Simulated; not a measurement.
# P (Cmce, 4 atoms in the cell): zone-centre modes under pressure

Wanted: Grüneisen parameters and pressure coefficients of the modes of P (Cmce, 4 atoms in the cell).

Calculated with an electronic-structure code; DFT PBE+D3(BJ), scalar-relativistic, plane waves, PAW; PAW set soft_1.

Experimental background.

For P, orthorhombic black phosphorus (A17) (bulk, earlier literature), “Surface Structure Determination of Black Phosphorus Using Photoelectron Diffraction” (2015, arxiv:1511.02668) quotes earlier work: lattice constant a (bulk a) 3.313 Å [literature value (Cartz et al.) used as starting model]; lattice constant b (bulk b (stacking direction)) 10.473 Å [literature value (Cartz et al.) used as starting model]; lattice constant c (bulk c) 4.374 Å [literature value (Cartz et al.) used as starting model].

“Revisiting the Growth of Black Phosphorus in Sn-I Assisted Reactions” (2019, pmc:6362402) reports for P, orthorhombic black phosphorus, by Raman spectroscopy, 532 nm laser (bulk crystal grown by vapour transport with SnI4/Sn mineralizer): Raman mode (A_g^1) about 361 cm⁻¹; Raman mode (A_g^2) about 466 cm⁻¹.

Report form: the programs' logs are mostly left out.

## Step 1: The starting structure

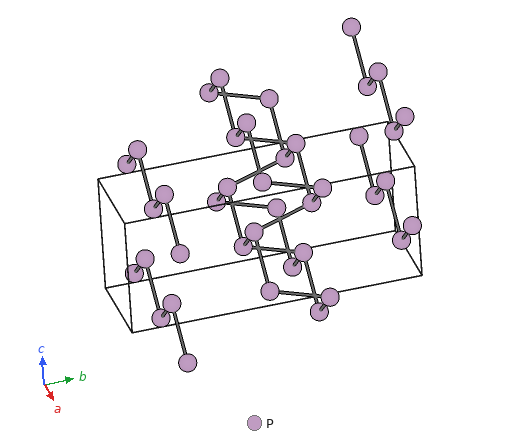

Start, viewed from a free direction; phosphorus pink. 2×1×2 cells are drawn. This picture shows the conventional cell, with its axes. Some periodic images of atoms are drawn too.

## Step 2: Bringing the structure to rest

The cell and atoms are relaxed, since residual forces and stress would shift the frequencies.

Contents of input.yaml:

```yaml
crystal:
  lattice:
    - [1.6582, -5.242, 0.0]
    - [1.6582, 5.242, 0.0]
    - [0.0, 0.0, 4.3793]
  atoms:
    - { symbol: P, position: [0.89838, 0.10162, 0.08068] }
    - { symbol: P, position: [0.60162, 0.39838, 0.58068] }
    - { symbol: P, position: [0.10162, 0.89838, 0.91932] }
    - { symbol: P, position: [0.39838, 0.60162, 0.41932] }
kpoints:
  mp_grid: { grid: [12, 12, 8] }
hamiltonian:
  xc: pbe
  dispersion: d3bj
  pseudopotentials: { kind: paw, paw: { folder: soft_1 } }
scf:
  occupations: { method: gaussian, width: 0.01 }
output:
  forces: true
  stress: true
  eigenvalues: true
  write_density: true
  write_potential: true
  elf: true
  volumetric_format: npy
relax:
  adjacent_minimum: "off"
  f_tol: 0.005
  max_steps: 80
  cell: { stress_tol: 0.05 }
```

On the command line:

```
dft run input.yaml --threads 4 --pin off --max-ram 16384MiB --backend cpu --events-out ev --progress --plain --runs-dir out
```

Wall time 16 s (4 threads of Intel Xeon 6975P-C (Granite Rapids), shared host); peak memory 0.6 GiB.

The steps of the relaxation:

```
step  energy less that of the first step (eV)  largest force component (eV/Å)  pressure (GPa)  volume (Å³)
   1                                   0.0000                          0.1147           -1.11        76.13
   2                                  -0.0241                          0.0664            0.64        70.48
   3                                  -0.0337                          0.0363            0.17        71.18
   4                                  -0.0356                          0.0467            0.12        70.84
   5                                  -0.0357                          0.0550           -0.31        70.64
   6                                  -0.0362                          0.0076            0.03        70.43
   7                                  -0.0362                          0.0010            0.01        70.44
  8*                                  -0.0361                          0.0010            0.01        70.44
```

Relaxation steps marked * repeat the geometry before them on a plane-wave basis chosen anew for their cell, so energy and pressure can jump there.

Forces are held to the 8 operations that the run works with; a distortion that breaks them can't arise in this run.

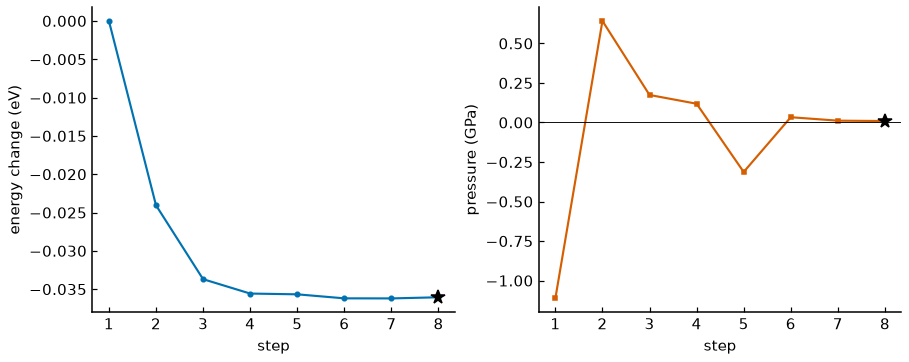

Energy and pressure along the relaxation. Stars mark steps on a basis chosen anew.

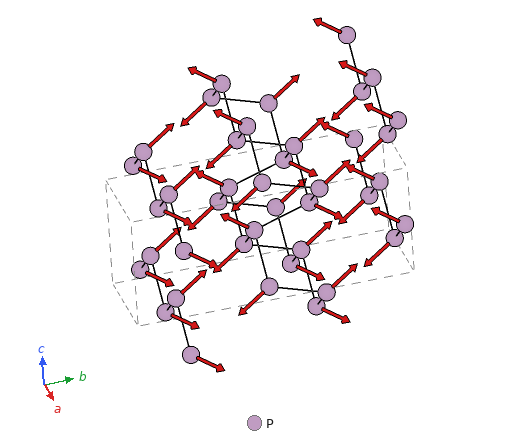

Displacements in the relaxation, exaggerated, measured against the changing cell; the longest in the cell stands for 0.06 Å. 2×1×2 conventional cells are drawn. Some periodic images of atoms are drawn too.

```
conventional cell, symmetrised  before   after  change
                         a (Å)   3.316   3.322  +0.2 %
                         b (Å)  10.484  10.196  -2.7 %
                         c (Å)   4.379   4.159  -5.0 %
              volume (Å³/atom)   19.03   17.61  -7.5 %
```

The atoms that moved most (Å, as changes of fractional coordinates times the final cell):

```
atom     dx      dy      dz  length
  P4  0.000   0.049   0.038   0.062
  P1  0.000   0.049  -0.038   0.062
  P2  0.000  -0.049  -0.038   0.062
  P3  0.000  -0.049   0.038   0.062
```

This step gave:

* pressure: 0.009182 GPa
* volume per atom: 17.61 Å³
* gap on the k-mesh: 0 eV

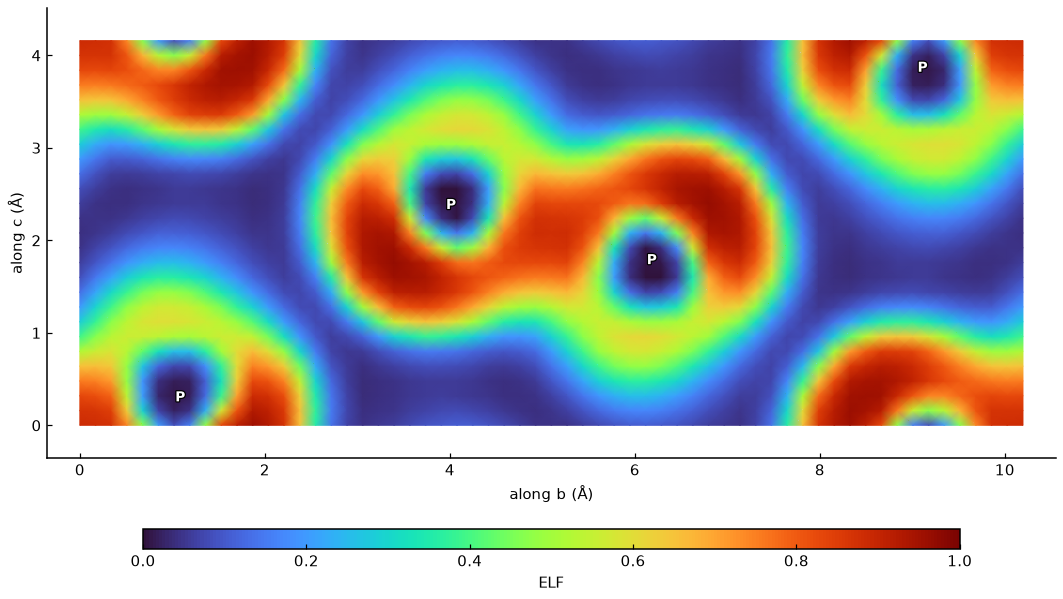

ELF in the bc plane of the conventional cell at fractional x = 0.000, with atoms of P within 0.2 Å of it. It is the smooth field of the valence electrons, not physical close to the nuclei.

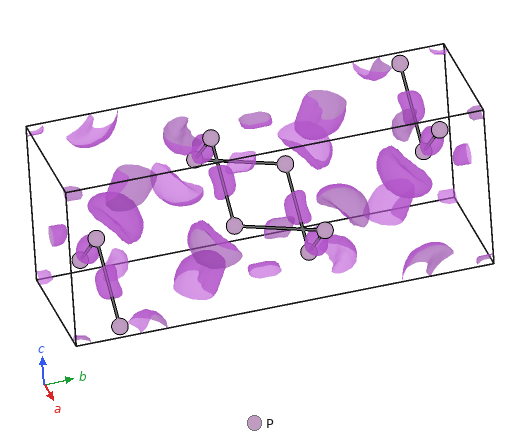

Surface of ELF = 0.85.

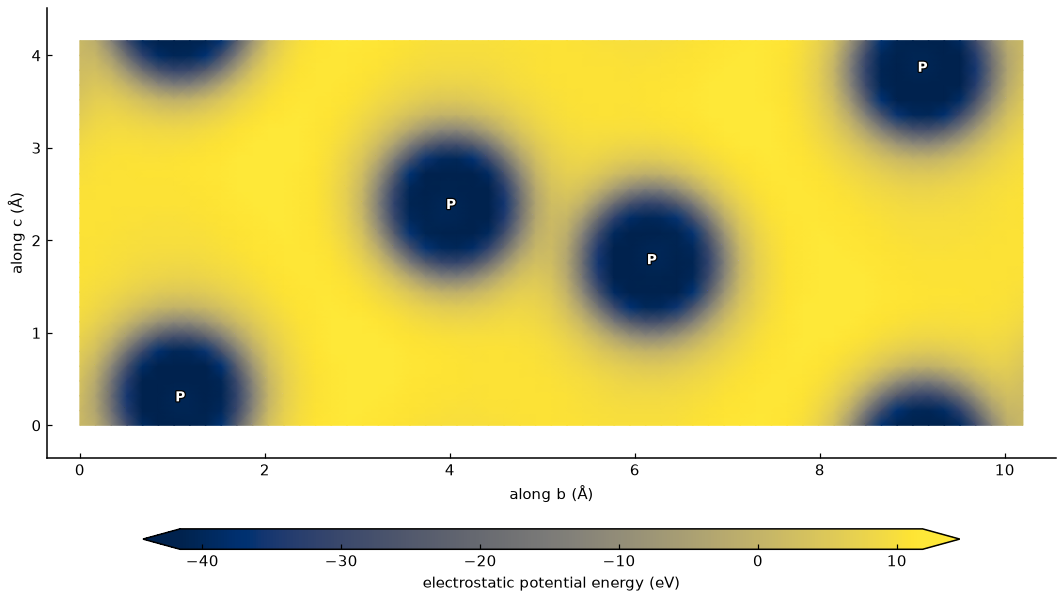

Electrostatic potential energy in the bc plane of the conventional cell at fractional x = 0.000, with atoms of P within 0.2 Å of it. With pseudopotentials it is smooth inside the atoms' cores, unlike the true potential.

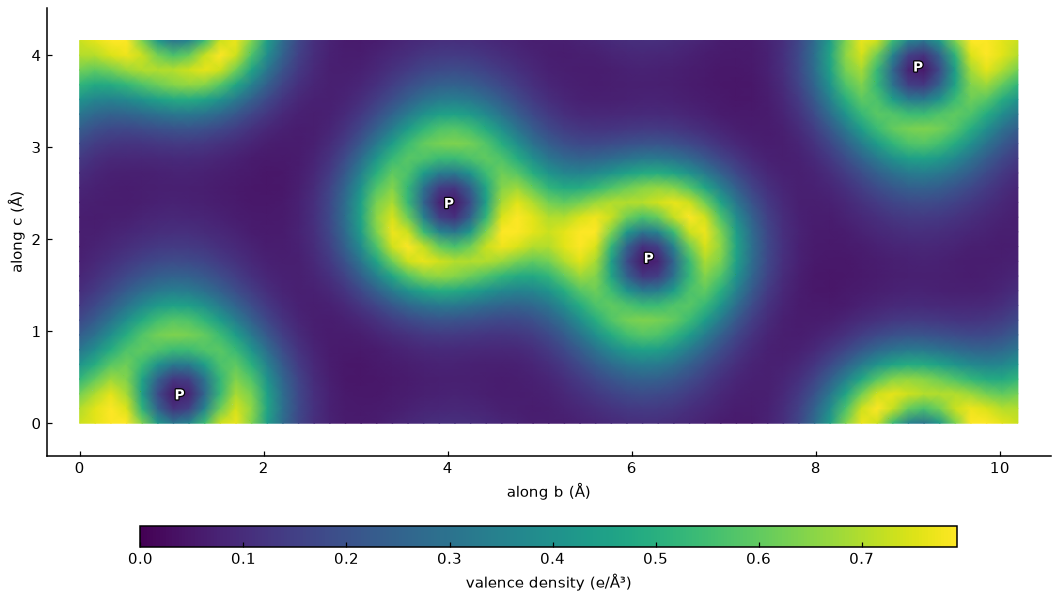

Valence density in the bc plane of the conventional cell at fractional x = 0.000, with atoms of P within 0.2 Å of it. It is the smooth field of the valence electrons, not physical close to the nuclei.

In this step the volume went from 19.03 to 17.61 Å³/atom.

## Step 3: Relaxation

The relaxation is repeated from its end, on the mesh and smearing that suit the cell and gap now reached.

input.yaml, the sections that differ from step 2:

```yaml
crystal:
  lattice:
    - [1.6611301645, -5.0978980724, 0.0]
    - [1.6611301645, 5.0978980724, 0.0]
    - [0.0, 0.0, 4.1591560305]
  atoms:
    - { symbol: P, position: [0.893556734, 0.106443266, 0.0716418439] }
    - { symbol: P, position: [0.606443266, 0.393556734, 0.5716418439] }
    - { symbol: P, position: [0.106443266, 0.893556734, 0.9283581561] }
    - { symbol: P, position: [0.393556734, 0.606443266, 0.4283581561] }
kpoints:
  mp_grid: { grid: [14, 14, 10] }
scf:
  occupations: { method: gaussian, width: 0.1 }
output:
  forces: true
  stress: true
  eigenvalues: true
# hamiltonian, relax: as in step 2
```

The job ended after 11 s (4 threads; peak memory 0.68 GiB).

Little changed from the start: no atom moved by 0.005 Å and no cell edge by 0.1 %.

Numbers from this step:

| Quantity | Value |
| --- | --- |
| pressure | -0.002348 GPa |
| volume per atom | 17.63 Å³ |

In this step the volume went from 17.61 to 17.63 Å³/atom.

## Step 4: Tight relaxation

Phonons need small forces and stress, so the relaxation is finished with tight tolerances on 16×16×12 k points.

Contents of input.yaml:

```yaml
crystal:
  lattice:
    - [1.6617393769, -5.0964912499, 0.0]
    - [1.6617393769, 5.0964912499, 0.0]
    - [0.0, 0.0, 4.1631923519]
  atoms:
    - { symbol: P, position: [0.8935851553, 0.1064148447, 0.0718141844] }
    - { symbol: P, position: [0.6064148447, 0.3935851553, 0.5718141844] }
    - { symbol: P, position: [0.1064148447, 0.8935851553, 0.9281858156] }
    - { symbol: P, position: [0.3935851553, 0.6064148447, 0.4281858156] }
kpoints:
  mp_grid: { grid: [16, 16, 12] }
hamiltonian:
  xc: pbe
  dispersion: d3bj
  pseudopotentials: { kind: paw, paw: { folder: soft_1 } }
scf:
  occupations: { method: methfessel_paxton, width: 0.2 }
output:
  forces: true
  stress: true
  eigenvalues: true
relax:
  adjacent_minimum: "off"
  f_tol: 0.001
  max_steps: 60
  cell: { stress_tol: 0.01 }
```

Elapsed: 22 s, on 4 threads; peak memory 0.8 GiB.

Little changed from the start: no atom moved by 0.005 Å and no cell edge by 0.1 %.

This step gave:

```
pressure        : 8.97e-4 GPa
volume per atom : 17.64 Å³
```

The largest force component left is 0.098 meV/Å and the pressure is 0.001 GPa, within the tolerances set. The cell now holds 17.64 Å³/atom.

## Step 5: Modes at rest

The force constants come from the linear response of the density to a displacement.

The modes at rest are the reference of the series.

input.yaml, the sections that differ from step 4:

```yaml
crystal:
  lattice:
    - [1.6611789412, -5.0982899034, 0.0]
    - [1.6611789412, 5.0982899034, 0.0]
    - [0.0, 0.0, 4.1666815519]
  atoms:
    - { symbol: P, position: [0.8936359544, 0.1063640456, 0.0719509599] }
    - { symbol: P, position: [0.6063640456, 0.3936359544, 0.5719509599] }
    - { symbol: P, position: [0.1063640456, 0.8936359544, 0.9280490401] }
    - { symbol: P, position: [0.3936359544, 0.6063640456, 0.4280490401] }
output:
  eigenvalues: true
phonons:
  method: dfpt
# kpoints, hamiltonian, scf: as in step 4
# relax: removed
```

Run time: 46 s. Hardware: 4 threads; peak memory 2.7 GiB.

This step gave:

```
sum-rule residual before enforcement                    : 8.46e-6 eV/Å²
point group                                             : mmm
highest optical mode at the zone centre (no LO-TO term) : 462.0 cm⁻¹
lowest optical zone-centre mode                         : 89.12 cm⁻¹
```

Patterns of degenerate modes are one choice out of their space. Modes at Γ:

```
mode  frequency (cm⁻¹)  symmetry
   1               0.0  acoustic
   2               0.0  acoustic
   3               0.0  acoustic
   4              89.1       B1u
   5             181.0       B1g
   6             217.1       B3g
   7             365.0        Ag
   8             402.4       B3g
   9             415.7        Au
  10             421.5       B2g
  11             447.7        Ag
  12             462.0       B2u
```

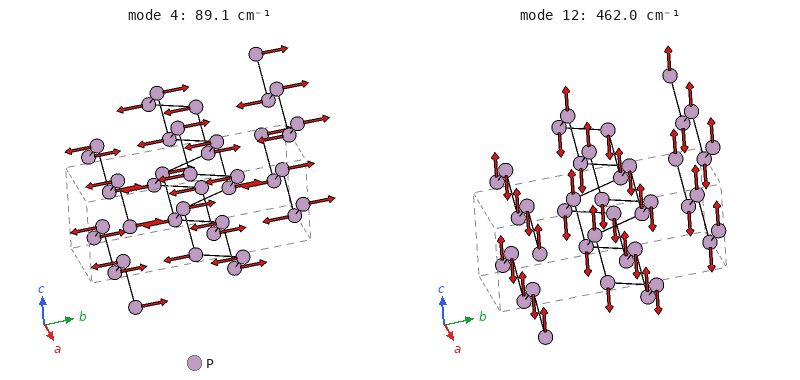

Displacement patterns of modes 4 and 12 at Γ; arrows are exaggerated. 2×1×2 conventional cells are drawn. Some periodic images of atoms are drawn too.

Before it was imposed, the acoustic sum rule was missed by 8.5e-6 eV/Å². Small misses are needed for a sound result but don't prove that mesh and cutoff are converged. The lowest optical mode is real, 89.1 cm⁻¹.

## Step 6: Relaxation of a member: 1.06 times the volume at rest

The cell is set to 1.06 times the volume at rest, and shape and atoms relax at that volume.

input.yaml, the sections that differ from step 5:

```yaml
crystal:
  lattice:
    - [1.669811988, -5.21608453, 0.0]
    - [1.669811988, 5.21608453, 0.0]
    - [0.0, 0.0, 4.2946217929]
  atoms:
    - { symbol: P, position: [0.8957793563, 0.1042206437, 0.0757345496] }
    - { symbol: P, position: [0.6042206437, 0.3957793563, 0.5757345496] }
    - { symbol: P, position: [0.1042206437, 0.8957793563, 0.9242654504] }
    - { symbol: P, position: [0.3957793563, 0.6042206437, 0.4242654504] }
output:
  forces: true
  stress: true
  eigenvalues: true
relax:
  adjacent_minimum: "off"
  f_tol: 0.001
  max_steps: 60
  cell: { stress_tol: 0.01, fix: [volume] }
# kpoints, hamiltonian, scf: as in step 5
# phonons: removed
```

It took 22 s on 4 threads; peak memory 0.84 GiB.

Step by step:

```
step  energy less that of the first step (eV)  largest force component (eV/Å)  pressure (GPa)  volume (Å³)
   1                                   0.0000                          0.1213           -2.46        74.81
   2                                  -0.0037                          0.0819           -1.80        74.81
   3                                  -0.0048                          0.0110           -1.37        74.81
   4                                  -0.0049                          0.0068           -1.34        74.81
   5                                  -0.0050                          0.0008           -1.35        74.81
  6*                                  -0.0050                          0.0008           -1.35        74.81
```

Relaxation steps marked * repeat the geometry before them on a plane-wave basis chosen anew for their cell, so energy and pressure can jump there.

The run keeps the 8 symmetry operations that it works with, so distortions that break them were not tested.

```
conventional cell, symmetrised  before   after  change
                         a (Å)   3.340   3.317  -0.7 %
                         b (Å)  10.432  10.458  +0.2 %
                         c (Å)   4.295   4.313  +0.4 %
              volume (Å³/atom)   18.70   18.70  +0.0 %
```

The atoms that moved most (Å, as changes of fractional coordinates times the final cell):

```
atom     dx      dy      dz  length
  P1  0.000  -0.012   0.007   0.014
  P3  0.000   0.012  -0.007   0.014
  P4  0.000  -0.012  -0.007   0.014
  P2  0.000   0.012   0.007   0.014
```

The relaxed structure:

```xyz
4
Lattice="1.6587 -5.2291 0.0000 1.6587 5.2291 0.0000 0.0000 0.0000 4.3127" Properties=species:S:1:pos:R:3 pbc="T T T"
P     1.6587   -4.1509    0.3339
P     1.6587   -1.0782    2.4903
P     1.6587    4.1509    3.9789
P     1.6587    1.0782    1.8225
```

Numbers from this step:

| Property | Result |
| --- | --- |
| pressure | -1.350 GPa |
| volume per atom | 18.70 Å³ |

The largest force component left is 0.79 meV/Å, at a pressure of -1.35 GPa.

## Step 7: Modes of this member: 1.06 times the volume at rest

The zone-centre modes follow for 1.06 times the volume at rest.

input.yaml, the sections that differ from step 6:

```yaml
crystal:
  lattice:
    - [1.6586512351, -5.2291212052, 0.0]
    - [1.6586512351, 5.2291212052, 0.0]
    - [0.0, 0.0, 4.3127405693]
  atoms:
    - { symbol: P, position: [0.8969010229, 0.1030989771, 0.0774180246] }
    - { symbol: P, position: [0.6030989771, 0.3969010229, 0.5774180246] }
    - { symbol: P, position: [0.1030989771, 0.8969010229, 0.9225819754] }
    - { symbol: P, position: [0.3969010229, 0.6030989771, 0.4225819754] }
output:
  eigenvalues: true
phonons:
  method: dfpt
# kpoints, hamiltonian, scf: as in step 6
# relax: removed
```

Elapsed: 45 s, on 4 threads; peak memory 2.9 GiB.

Numbers from this step:

| Quantity | Value |
| --- | --- |
| sum-rule residual before enforcement | 8.41e-6 eV/Å² |
| highest optical mode at the zone centre (no LO-TO term) | 461.9 cm⁻¹ |
| lowest optical zone-centre mode | 102.0 cm⁻¹ |

Patterns of degenerate modes are one choice out of their space. Modes at Γ:

```
mode  frequency (cm⁻¹)  symmetry
   1               0.0  acoustic
   2               0.0  acoustic
   3               0.0  acoustic
   4             102.0       B1u
   5             183.8       B1g
   6             219.5       B3g
   7             351.8        Ag
   8             409.8       B3g
   9             414.5        Au
  10             421.9       B2g
  11             448.5        Ag
  12             461.9       B2u
```

The lowest optical mode is real, 102 cm⁻¹, and the highest lies at 461.9 cm⁻¹.

## Step 8: Relaxation of a member: 0.9 times the volume at rest

The cell is set to 0.9 times the volume at rest, and shape and atoms relax at that volume.

input.yaml, the sections that differ from step 7:

```yaml
crystal:
  lattice:
    - [1.6598331068, -4.9336891405, 0.0]
    - [1.6598331068, 4.9336891405, 0.0]
    - [0.0, 0.0, 3.8782656909]
  atoms:
    - { symbol: P, position: [0.8898263413, 0.1101736587, 0.0611704698] }
    - { symbol: P, position: [0.6101736587, 0.3898263413, 0.5611704698] }
    - { symbol: P, position: [0.1101736587, 0.8898263413, 0.9388295302] }
    - { symbol: P, position: [0.3898263413, 0.6101736587, 0.4388295302] }
output:
  forces: true
  stress: true
  eigenvalues: true
relax:
  adjacent_minimum: "off"
  f_tol: 0.001
  max_steps: 60
  cell: { stress_tol: 0.01, fix: [volume] }
# kpoints, hamiltonian, scf: as in step 7
# phonons: removed
```

Run time: 23 s. Hardware: 4 threads; peak memory 0.77 GiB; 90 s of CPU time.

The steps of the relaxation:

```
step  energy less that of the first step (eV)  largest force component (eV/Å)  pressure (GPa)  volume (Å³)
   1                                   0.0000                          0.1514            4.78        63.52
   2                                  -0.0043                          0.0837            4.01        63.52
   3                                  -0.0062                          0.0164            3.44        63.52
   4                                  -0.0063                          0.0218            3.22        63.52
   5                                  -0.0066                          0.0012            3.29        63.52
   6                                  -0.0066                          0.0003            3.28        63.52
  7*                                  -0.0066                          0.0003            3.28        63.52
```

Relaxation steps marked * repeat the geometry before them on a plane-wave basis chosen anew for their cell, so energy and pressure can jump there.

The run keeps the 8 symmetry operations that it works with, so distortions that break them were not tested.

```
conventional cell, symmetrised  before  after  change
                         a (Å)   3.320  3.349  +0.9 %
                         b (Å)   9.867  9.871  +0.0 %
                         c (Å)   3.878  3.843  -0.9 %
              volume (Å³/atom)   15.88  15.88  -0.0 %
```

The atoms that moved most (Å, as changes of fractional coordinates times the final cell):

```
atom     dx      dy      dz  length
  P3  0.000  -0.009   0.011   0.014
  P2  0.000  -0.009  -0.011   0.014
  P1  0.000   0.009  -0.011   0.014
  P4  0.000   0.009   0.011   0.014
```

Final coordinates:

```cif
data_structure
_symmetry_space_group_name_H-M 'P 1'
_symmetry_Int_Tables_number 1
_cell_length_a 5.2116
_cell_length_b 5.2116
_cell_length_c 3.8435
_cell_angle_alpha 90.000
_cell_angle_beta 90.000
_cell_angle_gamma 142.521
_cell_volume 63.52
loop_
_atom_site_label
_atom_site_type_symbol
_atom_site_fract_x
_atom_site_fract_y
_atom_site_fract_z
_atom_site_occupancy
P1 P 0.88888 0.11112 0.05829 1
P2 P 0.61112 0.38888 0.55829 1
P3 P 0.11112 0.88888 0.94171 1
P4 P 0.38888 0.61112 0.44171 1
```

Numbers from this step:

```
pressure        : 3.285 GPa
volume per atom : 15.88 Å³
```

The largest force component left is 0.32 meV/Å, at a pressure of 3.28 GPa.

(Part 1 of 2 ends here.)

[Logs are printed without paths, hosts, clocks, repeated set-up lines and the standing remarks that a program may print on its own settings, such as how far it seeks lower states.]

[Hosts, paths, dates, database ids (printed as entryN), source tags and the programs' standing remarks are cut or masked in the printed files.]
